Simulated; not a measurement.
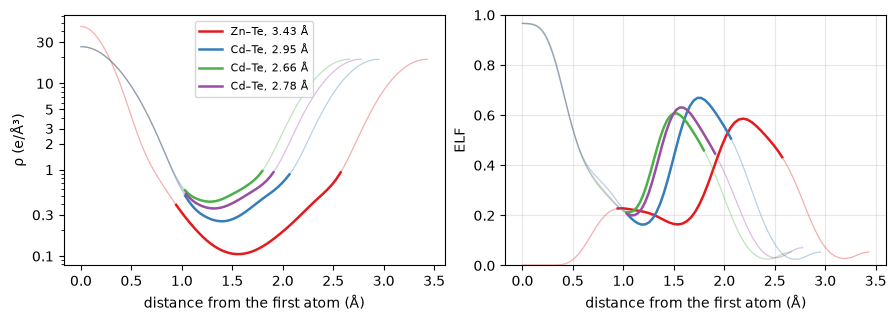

Figure. ZnCd₂Te₂ (slab). Valence electron density and ELF along straight lines between neighbouring atoms. Thin, pale parts lie inside the atomic spheres.

A point of a scan over the structure, not its minimum; not relaxed (largest force 0.5 eV/Å); PAW files of the earlier set (soft_1).

These are results of DFT LDA, scalar-relativistic, plane waves, PAW, not measurements.

In a PAW calculation such maps are meaningful between the atoms, not at the nuclei.

Q: What can be read from the curves?

A: Zn–Te (3.43 Å): ρ at the midpoint is about 0.12 e/Å³; the ELF peaks at about 0.60 in the valence shell of Te, 1.2 Å from its nucleus, and drops to about 0.15 between the two atoms; no shared electron pair shows on this line.
Cd–Te (2.95 Å): ρ at the midpoint is about 0.26 e/Å³; the ELF is about 0.40 at the midpoint and 0.15 at its lowest between the atoms.
Cd–Te (2.66 Å): ρ is about 0.43 e/Å³ halfway; the ELF is about 0.45 at the midpoint.
Cd–Te (2.78 Å): the density is about 0.36 e/Å³ at the midpoint; the ELF is about 0.50 at the midpoint.

The LDA relaxation behind this (5 atoms in its input) took 2.4 min of wall time on one thread of Arm Neoverse V2, with a peak memory of 0.61 GiB. The command was `dft run input.yaml --threads 1 --pin off --max-ram 3072MiB --backend cpu --events-out ev --progress --plain --runs-dir out`. The host was shared, and the program was a development build.
